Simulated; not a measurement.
# Charge state +1 of V_Be (site 2) in Be3N2 (P6_3/mmc), part 2 of 2

How does the lattice of Be3N2 (P6_3/mmc) respond to V_Be (site 2) at charge +1, and which states lie at the filling edge? The model is a cell of 120 host atoms with 1 Be taken out.

Plane-wave PAW DFT, PBEsol; relaxation and single points of a defect supercell at fixed charge in a uniform background.

So far: The starting structure; Relaxing the atoms, PBEsol.

In doubt: warnings of the run leave room for a lower electronic state (step 2), so energies may not be the lowest and differences between runs may mislead.

## (2) Relaxing the atoms, PBEsol (continued)

Level of this step: plane-wave PAW DFT, PBEsol; relaxation of all atoms of a defect supercell at fixed charge in a uniform background.

The steps of the relaxation:

```tsv
step	energy less that of the first step (eV)	largest force component (eV/Å)
1	0.0000	2.1388
2	-1.9751	1.3212
3	-2.8601	0.1572
4	-2.8573	0.4295
5	-2.8999	0.0844
6	-2.9246	0.2046
7	-2.9504	0.1207
8	-2.9535	0.1045
9	-2.9559	0.0376
10	-2.9563	0.0229
11	-2.9564	0.0063
```

Relaxation step 4 was tried and not accepted.

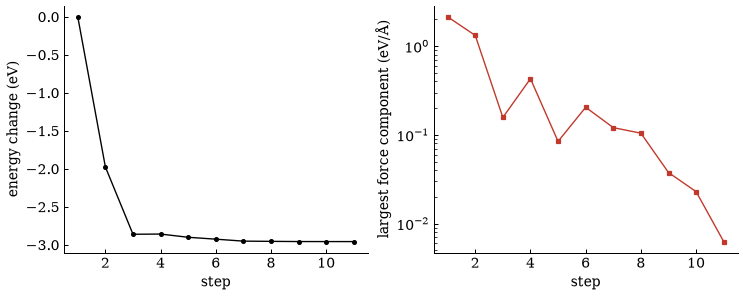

Energy and largest force along the relaxation.

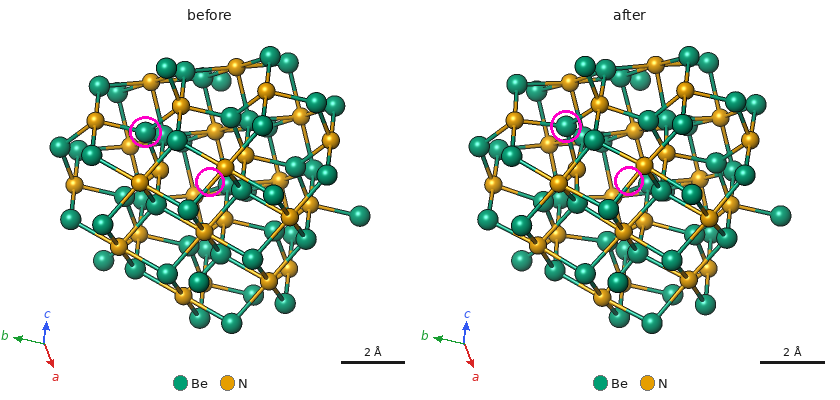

Before and after: the atoms that start within 5 Å of the centre. Be48, which moves most, is ringed if it is among them. A ring with no atom in it marks the empty centre. Bonds to atoms that aren't drawn are left out.

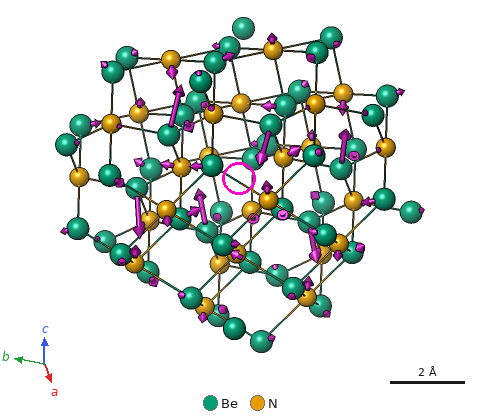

Displacements in the relaxation from the typed sites near the centre, exaggerated, the mean shift taken out; the longest in the cell stands for 0.23 Å. A ring marks the centre wherever it is empty. Bonds to atoms that aren't drawn are left out.

The atoms that moved most (Å, from the sites as typed, ahead of the random displacement, the mean shift of all atoms taken out):

```tsv
atom	dx	dy	dz	length
Be48	0.006	-0.055	0.223	0.229
Be18	0.045	0.021	0.224	0.229
Be77	0.001	-0.048	-0.216	0.221
Be106	0.041	0.014	-0.215	0.220
Be17	-0.046	0.014	-0.210	0.215
Be107	-0.034	0.023	0.198	0.202
Be47	0.000	-0.003	-0.193	0.193
Be78	0.001	-0.007	0.156	0.156
```

The largest force component ends at 0.0063 eV/Å, within the tolerance of 0.02 eV/Å. The energy fell by 2.96 eV, counted from the randomly displaced start.

Neighbours of the ideal centre at the end:

```tsv
atom	distance (Å)
N117	1.706
N118	1.722
N30	1.727
Be94	2.285
Be95	2.288
Be6	2.293
Be97	2.294
Be98	2.298
Be9	2.303
```

## (3) Single point

The relaxed structure is kept and the sampling changed to a 2×2×2 shifted mesh. This run also reports how far each state near the gap is spread, and the spin density at the nuclei.

The sampling is now a 2×2×2 shifted mesh.

qp1_M1.point/input.yaml

```yaml
crystal:
  checkpoint: "../qp1_M1.relax.run"
  host: checkpoint
total_charge: 1
basis:
  ecutwfc: 420
  xc_grid: 2
hamiltonian:
  xc: pbesol
kpoints:
  mp_grid: { grid: [2, 2, 2], shift: [0.5, 0.5, 0.5] }
magnetization:
  spin_polarized: true
  initial_magnetization: 1
  spin_locking: { lock_magnetization: hard }
scf:
  occupations: { method: fermi_dirac, width: 0.01 }
  max_iter: 60
output:
  forces: true
  eigenvalues: true
  charged_corrections:
    epsilon: [4.54, 4.54, 5.47]
    static_epsilon: [11.71, 11.71, 32.82]
    defect_position: [0.5, 0.5, 0.75]
  eigenstates: { localisation: true }
  populations: true
  efg: {}
checkpoint:
  read: "../qp1_M1.relax.run"
  write: "../qp1_M1.point.run"
  compress: false
  write_wavefunctions: false
  write_every: 100000
```

Run with:

```sh
dft run input.yaml --threads 4 --pin off --max-ram 7536MiB --backend cpu --events-out ev --progress --plain --runs-dir out
```

Numbers of over 12 decimals in the logs are rounded to 6 here.

The program printed:

```text
[...]
crystal.checkpoint: the structure is that of <dir>, a `relax` run, at its step 11: its result, under pbesol at a charge of 1 e; 119 atoms read, 0 with a starting moment; crystal.structure_sha256 for this input is
[...]
Crystal: 119 atoms, lattice volume = 812.349 Å³
Basis set: ecut = 420 eV, 15933 PW (Γ), exchange–correlation on 144×144×144 points (8 copies of the dense FFT grid, shifted against one another)
Bands: 310, of which v1, the nominal top of the filled ones, is band 191 counted from 1 (190 counted from 0)
Symmetry: 1 space group operations
[...]
k-points: 4 of 8 (time reversal used)
[...]
Stability of the state it starts from, as read at its close in the collinear treatment: not read negative (Ritz values of 1 − χ₀K, real part plus size of imaginary part, from 1.3 to 2.3, by its mixing steps under no symmetry); [...]
Starting moments: Σ|m| = 1 μB on 119 of 119 sites; this step starts from the density that it was given
[...]
iter 1 solved again at ethr=3.45e-6 eV; its pass at ethr=3.10e-3 eV (dr2=1.31e-2 eV) is discarded
[...]
SCF iter  11: F=-24718.075139 eV  HF=-24718.075139 eV  |F-HF|=4.06e-9  |Δ(HF+E_count)|=   2.71e-9  Δρ=7.40e-7 (↑7.40e-7 ↓3.94e-7)  dr2=6.10e-9  dr2_m=1.81e-9  M=1.000 μB ∫|m|=2.218 μB  ethr=2.28e-12  ⟨swp⟩=2.0  Hψ=4036  notcnv=0
SCF 1 converged in 11 iterations: F = -24718.075139 eV  dr2 = 6.10e-9
[...]
SCF converged after 11 iterations
[...]
Magnetization: 1.0000 μB (191.0000 up, 190.0000 down)
Absolute magnetization: 2.2237 μB (∫|ρ↑−ρ↓|, with the PAW one-centre terms)
[...]
Per-site moments (μB) at R_I (Å): [(6.805486130032701e-5, 0.685538), (-3.963629760499178e-6, 0.687980), (0.000184644, 0.686122), [... 116 left out ...]
Free energy (F): -24718.075139 eV
[...]
Internal energy: -24718.075137 eV  (E = F + TS)
E sigma→0 (E₀):  -24718.075138 eV
Entropy (-TS):   -0.000002 eV (-0.000 meV/atom)
Fermi energy:    7.813561 (↑ 7.822682, ↓ 7.789042) eV
[...]
--- Forces (eV/Å), atoms counted from 1 ---
  atom   1  Be     0.01144627     0.00218759     0.00189534
  atom   2  Be     0.00597321     0.00412853    -0.00780078
  [... 3 atoms left out ...]
  atom   6  Be     0.00149678     0.01114853     0.06103562
  [... 2 atoms left out ...]
  atom   9  Be     0.00538317     0.01006165    -0.04812440
  [... 20 atoms left out ...]
  atom  30  N     -0.04246125     0.02718614    -0.01872238
  [... 63 atoms left out ...]
  atom  94  Be     0.00820739    -0.00504117     0.00222909
  atom  95  Be    -0.01351983    -0.01420356    -0.02806200
  [... 1 atom left out ...]
  atom  97  Be     0.01360553    -0.01134116    -0.00133994
  atom  98  Be    -0.01250086    -0.01274058     0.02930417
  [... 12 atoms left out ...]
  atom 111  N      0.00961788     0.01599156    -0.02160803
  [... 5 atoms left out ...]
  atom 117  N     -0.02967715    -0.09357133     0.02274291
  atom 118  N     -0.01028377    -0.00831589    -0.01129441
  [... 1 atom left out ...]
  max |Σ_I F_I| component: 5.50e-5 eV/Å
--- PAW observables at the nuclei: V_zz in 10²¹ V/m², potentials from the cell's mean, atoms counted from 1 ---
  [... 10 lines on atoms farther from the defect left out ...]
  atom   6  Be V_zz =    -0.375401   η = 0.5828   by run symmetry: allowed
            electrostatic potential = -243.670334 V   contact ρ = 235.675332 e/Å³   contact ρ_s (e/Å³): all electrons -0.023996, valence -0.025420
  [... 4 lines on atoms farther from the defect left out ...]
  atom   9  Be V_zz =    -0.371561   η = 0.5906   by run symmetry: allowed
[...]
atom  30  N  V_zz =    +7.155940   η = 0.2461   by run symmetry: allowed
[...]
atom  94  Be V_zz =    -0.375134   η = 0.6607   by run symmetry: allowed
[...]
atom  95  Be V_zz =    -0.384479   η = 0.5807   by run symmetry: allowed
[...]
atom  97  Be V_zz =    -0.369362   η = 0.6284   by run symmetry: allowed
[...]
atom  98  Be V_zz =    -0.391331   η = 0.5713   by run symmetry: allowed
[...]
atom 111  N  V_zz =    -1.741907   η = 0.2205   by run symmetry: allowed
[...]
atom 117  N  V_zz =    +7.792129   η = 0.2605   by run symmetry: allowed
[...]
atom 118  N  V_zz =    +6.932117   η = 0.2558   by run symmetry: allowed
[...]
F Makov-Payne    = n/a  (the rows are of the electrons' constant alone; dft place-levels tells what screens the charge)
[...]
--- Band table (eV; the first three rows and the last of 8) ---
[...]
[... further k-points left out ...]
--- Löwdin populations: 119 sites ---
  site symbol       q [e]    m [muB]
     0     Be      0.5196     0.0000
     1     Be      0.5196    -0.0000
  [... 3 atoms left out ...]
     5     Be      0.5096    -0.0035
  [... 2 atoms left out ...]
     8     Be      0.5097    -0.0035
  [... 20 atoms left out ...]
    29      N      6.4844     0.5848
  [... 63 atoms left out ...]
    93     Be      0.5095     0.0022
    94     Be      0.5099    -0.0034
  [... 1 atom left out ...]
    96     Be      0.5095     0.0022
    97     Be      0.5099    -0.0034
  [... 12 atoms left out ...]
   110      N      6.7674     0.0234
  [... 5 atoms left out ...]
   116      N      6.4967    -0.4122
   117      N      6.4999     0.5613
  [... 1 atom left out ...]
  spilling = 0.048254 (of n_electrons = 381.000000)
```

Run time: 4.7 min. Hardware: 4 threads of Arm Neoverse V1, shared host; peak memory 5.2 GiB.

In the SCF lines HF is the Harris–Foulkes energy and dr2 the Hartree energy of the density residual, in eV; the loop may stop once dr2 is under the threshold and the program's other checks hold. Hψ counts applications of the Hamiltonian.

Under PBEsol at a 2×2×2 shifted mesh the largest force component on this structure is 0.16 eV/Å, so it isn't at rest in these settings.

States next to the filling edge at the first k-point, on the run's own zero (eigenstates.tsv). The participation number counts the atoms that a state is spread over, of 119; bands count from 0.

```tsv
spin	band	energy (eV)	occupation	participation	largest share on	share
down	184	7.099	1.00	62.6	N80	0.03
down	185	7.185	1.00	48.2	N117	0.06
down	186	7.229	1.00	43.8	N57	0.07
down	187	7.281	1.00	51.6	N116	0.05
down	188	7.304	1.00	50.6	N117	0.05
down	189	7.526	1.00	43.3	N118	0.05
down	190	7.926	0.00	11.3	N30	0.20
down	191	8.251	0.00	5.7	N30	0.30
down	192	12.207	0.00	104.6	Be16	0.02
down	193	12.270	0.00	87.7	Be46	0.02
down	194	12.363	0.00	80.6	Be75	0.03
up	185	7.088	1.00	45.8	N30	0.07
up	186	7.159	1.00	46.3	N118	0.06
up	187	7.270	1.00	51.5	N116	0.05
up	188	7.282	1.00	57.1	N86	0.04
up	189	7.373	1.00	34.3	N30	0.10
up	190	7.539	1.00	47.8	N117	0.05
up	191	7.940	0.00	5.3	N117	0.42
up	192	12.204	0.00	105.0	Be16	0.02
up	193	12.269	0.00	87.7	Be43	0.02
up	194	12.358	0.00	80.7	Be75	0.03
up	195	12.878	0.00	92.4	Be76	0.03
```

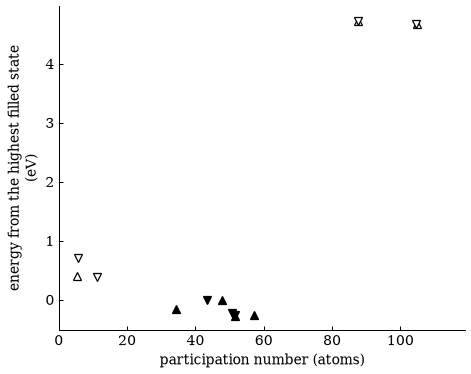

States next to the filling edge at the first k-point: energy against spread. Filled marks are occupied, open marks empty; triangles up and down are the spins.

Under PBEsol at the first k-point of a 2×2×2 shifted mesh, the highest filled state is spin up, spread over 48 of 119 atoms, and the lowest empty one, 0.39 eV above it, is spin down, spread over 11 of 119 atoms.

Valence electrons by atom (Löwdin), nearest atoms first, with the excess over far atoms of the same element, which can also hold differences between inequivalent host sites (the log counts sites from 0):

```tsv
atom	distance from the centre (Å)	electrons	excess
N117	1.71	6.497	-0.327
N118	1.72	6.500	-0.324
N30	1.73	6.484	-0.339
Be94	2.28	0.509	-0.009
Be95	2.29	0.510	-0.008
Be6	2.29	0.510	-0.009
Be97	2.29	0.510	-0.009
Be98	2.30	0.510	-0.008
```

The largest moments in the atoms' spheres: N30 0.34, N118 0.33, N117 -0.24, N28 0.05, N58 0.04, N90 0.04 μB.

## (4) Results

```yaml
charge: +1
total_moment: 1.00 μB, locked in the input
energy_gained_in_the_first_finished_relaxation_of_this_state_as_set_up: 2.96 eV, from the randomly displaced start
largest_displacement_from_the_ideal_sites: 0.23 Å
atoms_nearest_to_the_centre: N 1.71, N 1.72, N 1.73, Be 2.28, Be 2.29, Be 2.29, Be 2.29, Be 2.30, Be 2.30 Å
highest_filled_state_at_the_first_k_point: spin up, spread over 48 of 119 atoms
lowest_empty_state_at_the_first_k_point: 0.39 eV above it, spin down, spread over 11 of 119 atoms
largest_moment_in_an_atom_s_sphere: 0.34 μB on N30; 1 other comes within a tenth of that
```

**Reading.** At charge +1 the cell relaxes by 2.96 eV from its start (a figure that depends in part on that start) in its first finished relaxation; after the last one (PBEsol) atoms stand up to 0.23 Å from the ideal sites; at the first k-point the highest filled state is spread over 48 of 119 atoms and the lowest empty one lies 0.39 eV above it. The energy fell by 2.956 eV from the randomly displaced start; against the sites as typed, Be48 ends farthest off, by 0.23 Å, once the mean shift is taken out. Limits: PBEsol makes the gap too small and tends to spread out bound carriers; force components of up to 0.16 eV/Å remain in a run at the final settings.

[Logs are printed without paths, hosts, clocks, repeated set-up lines and the standing remarks that a program may print on its own settings, such as how far it seeks lower states.]

[Hosts, paths, dates, database ids (printed as entryN), source tags and the programs' standing remarks are cut or masked in the printed files.]

[A defect's name tells the site on which it was built; relaxed atoms can leave that site.]

[For some hosts the program warned that the k-mesh of the response run may be too coarse for force constants and the static dielectric constant; such warnings are not shown here.]
